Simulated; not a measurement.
## Energy of InGaP$_{2}$ along a strain of the cell

System: InGaP$_{2}$ (4 atoms in the cell).
Method: DFT PBEsol, scalar-relativistic, plane waves, PAW, PAW set soft_1, no spin polarisation.

The 6 runs differ only in the geometry, by a strain of the cell at fixed fractional positions. Against run 3, the strain is εzz = η. The structure derives from a Materials Project entry.

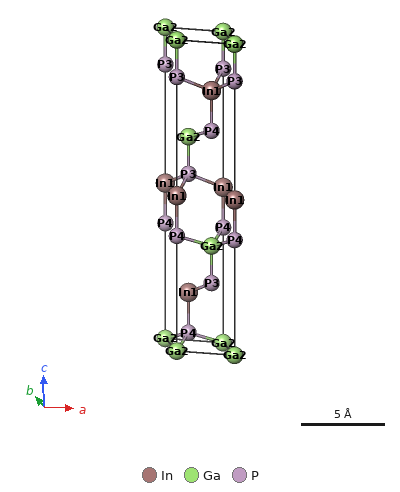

Figure 1. The structure of run 3 (ball-and-stick view of the cell 3 times as large as that of the calculation, set on its symmetry axes, seen slightly off an axis; atoms are numbered from 1 in the order of the input).

**Input of run 3**
```yaml
crystal:
  lattice:
    - [1.85965, 1.073669428, 6.4530666667]
    - [-1.85965, 1.073669428, 6.4530666667]
    - [0.0, -2.1473388563, 6.4530666666]
  atoms:
    - { symbol: In, position: [0.5007151805, 0.5007151805, 0.5007151805] }
    - { symbol: Ga, position: [6.29082e-05, 6.29082e-05, 6.29082e-05] }
    - { symbol: P, position: [0.1193607922, 0.1193607922, 0.1193607922] }
    - { symbol: P, position: [0.6298601191, 0.6298601191, 0.6298601191] }
basis:
  ecutwfc: 420
kpoints:
  mp_grid: { grid: [9, 9, 9] }
hamiltonian:
  xc: pbesol
  pseudopotentials: { kind: paw, paw: { folder: soft_1 } }
scf:
  occupations: { method: gaussian, width: 0.05 }
output:
  forces: true
  stress: true
  eigenvalues: true
```

Command:
```bash
dft run input.yaml --threads 1 --pin off --max-ram 2048MiB --backend cpu --events-out ev --progress --plain --runs-dir out
```

Run 2 differs from it as follows:
```diff
-    - [1.85965, 1.073669428, 6.4530666667]
-    - [-1.85965, 1.073669428, 6.4530666667]
-    - [0.0, -2.1473388563, 6.4530666666]
+    - [1.85965, 1.073669428, 6.3437]
+    - [-1.85965, 1.073669428, 6.3437]
+    - [0.0, -2.1473388563, 6.3437]
```

**Results, with one run withheld**

| run | strain parameter η (%) | free energy per atom, from the lowest run given (meV) | pressure (GPa) | gap on the mesh (eV) |
| --- | --- | --- | --- | --- |
| 1 | −3.3896 | 79.01 | 22.73 | 0.90 |
| 2 | −1.6948 | ? | ? | ? |
| 3 | 0.0000 | 21.86 | 17.72 | 0.84 |
| 4 | 3.3901 | 0.42 | 13.77 | 0.75 |
| 5 | 5.0849 | 0.00 | 12.12 | 0.65 |
| 6 | 6.7797 | 5.08 | 10.66 | 0.40 |

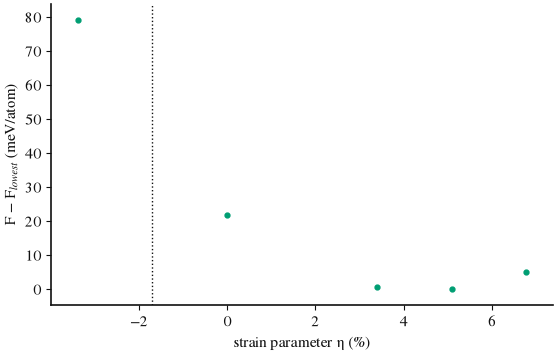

Figure 2. Free energy per atom of the runs given; the dotted line marks run 2.

Fit the runs given and predict run 2.

A cubic polynomial in the coordinate, fitted to the 5 runs given, misses them by at most 0.04 meV per atom. With x = η − 2.3730, it reads F = 3.6482 − 4.4558 x + 1.2627 x² − 0.040507 x³ (meV per atom). At run 2 it gives 45.39 meV per atom, and the run itself gives 45.26. The fit has its minimum at η = 4.3198 %. The gap on the mesh goes, without turning, from 0.90 eV in run 1 to 0.40 eV in run 6; run 2 has 0.88 eV. These are gaps of this functional on this mesh, which can miss the band edges; they aren't the measured gap.

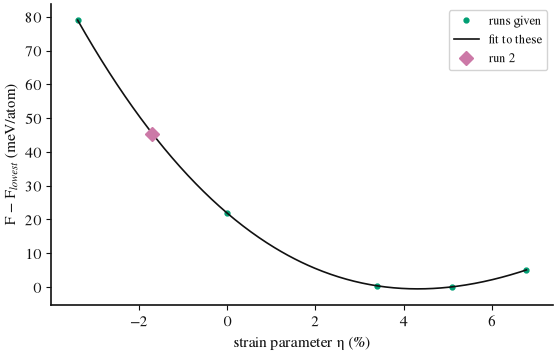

Figure 3. The fit and the withheld run.

**Output, shortened to warnings, some set-up lines, iterations and results (run 2)**
```
Warning: [file] the record states the generating functional pbe (its physics header spells it `PBE`), which answers neither for hamiltonian.xc's functional nor for the pbesol family's — results may be inconsistent (PPs are generated against a specific XC)
Warning: [file] the record states the generating functional pbe (its physics header spells it `PBE`), which answers neither for hamiltonian.xc's functional nor for the pbesol family's — results may be inconsistent (PPs are generated against a specific XC)
Warning: [file] the record states the generating functional pbe (its physics header spells it `PBE`), which answers neither for hamiltonian.xc's functional nor for the pbesol family's — results may be inconsistent (PPs are generated against a specific XC)
Basis set: ecut = 420 eV, 1491 PW (Γ), FFT grids on a1−a3, a2−a3, a3, exchange–correlation on 50×50×90 points (8 copies of the dense FFT grid, shifted against one another)
Symmetry: 6 space group operations
k-points: 85 of 729 (time reversal used)
Initial density: superposition of atomic densities (chi_scale 0.1, normalization cell, long waves kept (reshape's long-wave potential 0.02 eV rms))
[...]
SCF iter   1: F=—  HF=-10749.522821 eV  |F-HF|=—  |Δ(HF+E_count)|=         —  Δρ=4.59e-2  dr2=1.77e0  ethr=3.10e-3  ⟨swp⟩=8.1  Hψ=11060  notcnv=0
SCF iter   2: F=—  HF=-10749.093641 eV  |F-HF|=—  |Δ(HF+E_count)|=   4.29e-1  Δρ=2.56e-2  dr2=4.38e-1  ethr=3.10e-3  ⟨swp⟩=3.4  Hψ=3671  notcnv=0
SCF iter   3: F=—  HF=-10749.013663 eV  |F-HF|=—  |Δ(HF+E_count)|=   8.00e-2  Δρ=5.47e-3  dr2=2.27e-2  ethr=1.22e-3  ⟨swp⟩=3.4  Hψ=3803  notcnv=0
SCF iter   4: F=—  HF=-10749.003537 eV  |F-HF|=—  |Δ(HF+E_count)|=   1.01e-2  Δρ=2.80e-3  dr2=6.31e-3  ethr=6.30e-5  ⟨swp⟩=2.8  Hψ=3879  notcnv=0
SCF iter   5: F=—  HF=-10749.002047 eV  |F-HF|=—  |Δ(HF+E_count)|=   1.49e-3  Δρ=8.74e-4  dr2=7.01e-4  ethr=1.75e-5  ⟨swp⟩=2.0  Hψ=3704  notcnv=0
SCF iter   6: F=—  HF=-10749.002500 eV  |F-HF|=—  |Δ(HF+E_count)|=   4.53e-4  Δρ=2.66e-4  dr2=4.58e-5  ethr=1.95e-6  ⟨swp⟩=3.0  Hψ=3581  notcnv=0
SCF iter   7: F=—  HF=-10749.002517 eV  |F-HF|=—  |Δ(HF+E_count)|=   1.69e-5  Δρ=3.59e-5  dr2=8.75e-7  ethr=1.27e-7  ⟨swp⟩=2.0  Hψ=2905  notcnv=0
SCF iter   8: F=-10749.002518 eV  HF=-10749.002518 eV  |F-HF|=6.35e-8  |Δ(HF+E_count)|=   9.24e-7  Δρ=9.15e-6  dr2=5.13e-8  ethr=2.78e-10  ⟨swp⟩=9.5  Hψ=10766  notcnv=0
SCF 1 converged in 8 iterations: F = -10749.002518 eV  dr2 = 5.13e-8
SCF converged after 8 iterations
Free energy (F): -10749.002518 eV
Harris-Foulkes:  -10749.002518 eV  (|F-HF|=6.35e-8)
Internal energy: -10749.002518 eV  (E = F + TS)
E sigma→0 (E₀):  -10749.002518 eV
Fermi energy:    10.122918 eV
--- Per-component energies (eV) ---
  E_band       = -43.493958
  E_kinetic    = 482.055717
  E_local      = -2796.664920  (includes V_loc(G=0)·N_el)
  E_nonlocal   = 303.504534
  E_hartree    = 1472.563707
  E_xc         = -354.755886
  E_vxc        = -275.486850  (∫ρ·V_xc dr)
  E_paw        = -7177.962953  (= ΣΔE_a)
  E_vpaw       = -702.028182  (= ΣTr[D̂ρ^β])
  E_aug_tail   = -0.000051  (compensation charges beyond the density's cutoff)
  E_ewald      = -2678.933742
  E_core_change = 1.191075  (= ΣΔE_core)
  E_smearing   = -0.000000  (= −TS)
  E_closure    = 0.000000  (closes the sum)
  Σ components = -10749.002518   (vs F -10749.002518, Δ=0.00e0)
--- Forces (eV/Å), atoms counted from 1 ---
  atom   1  In     0.00000000    -0.00000000     1.12124013
  atom   2  Ga     0.00000000    -0.00000000     0.30351012
  atom   3  P      0.00000000     0.00000000    -1.03787365
  atom   4  P      0.00000000     0.00000000    -0.38689595
  max |Σ_I F_I| component: 1.93e-5 eV/Å
--- Stress (GPa, compression-positive) ---
       23.184554       0.000000       0.000000
        0.000000      23.184554       0.000000
        0.000000       0.000000      13.851237
  P = ⅓ Tr σ = 20.0734 GPa (200.734 kbar)
```

Warnings of the run: the PAW datasets were made with another functional.

Timing: 6 timed runs behind this (PBEsol single point; inputs of 4 atoms) took 5 to 6 s of wall time each (median 5.6 s), on one thread of AMD EPYC 9R45 (Zen 5). The hosts were shared with other jobs. The program was a development build.
